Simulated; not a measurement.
# Cd2SeS: the cost of one run

Method: DFT PBEsol, scalar-relativistic, plane waves, PAW.

1 further run of the same task is left out (it didn't finish).

### Step 1. Starting point

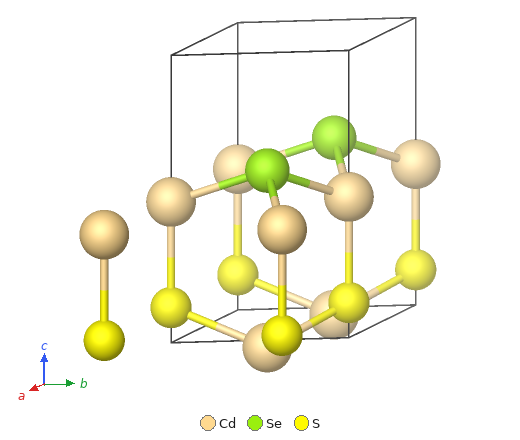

Start, viewed slightly off an axis; cadmium orange, selenium green, sulfur yellow. 2×1×1 cells are drawn. Atoms on the faces are drawn again on the opposite ones.

As a file:

```
Cd Se S
1.0
     4.29765    0.00000    0.00000
    -2.14883    3.72188    0.00000
     0.00000    0.00000    7.00787
Cd Se S
2 1 1
Direct
  0.00000 0.00000 0.49023
  0.33333 0.66667 0.00964
  0.33333 0.66667 0.62575
  0.00000 0.00000 0.12238
```

Source of the structure: the Materials Project (structure only).

(A quick probe on a coarse mesh, which set the mesh and smearing, is not shown.)

### Step 3. The relaxation

input.yaml

```yaml
crystal:
  lattice:
    - [4.2976524075, 0.0, 0.0]
    - [-2.1488262038, 3.7218761616, 0.0]
    - [0.0, 0.0, 7.0078730001]
  atoms:
    - { symbol: Cd, position: [0.0, 0.0, 0.490227] }
    - { symbol: Cd, position: [0.33333333, 0.66666667, 0.009644] }
    - { symbol: Se, position: [0.33333333, 0.66666667, 0.625746] }
    - { symbol: S, position: [0.0, 0.0, 0.122382] }
basis:
  ecutwfc: 420
kpoints:
  mp_grid: { grid: [12, 12, 6] }
hamiltonian:
  xc: pbesol
scf:
  occupations: { method: gaussian, width: 0.02 }
output:
  forces: true
  stress: true
  eigenvalues: true
  write_density: true
  write_potential: true
  elf: true
  volumetric_format: npy
relax:
  adjacent_minimum: "off"
  f_tol: 0.005
  max_steps: 80
  cell: { stress_tol: 0.05 }
```

The run is started by

```
> dft run input.yaml --threads 1 --pin off --max-ram 2560MiB --backend cpu --events-out ev --progress --plain --runs-dir out
```

**Question.** How long does this run take on 1 thread of Arm Neoverse V2, shared host, and how much memory does it need?

About 3.6 min, with a peak of 0.58 GiB.
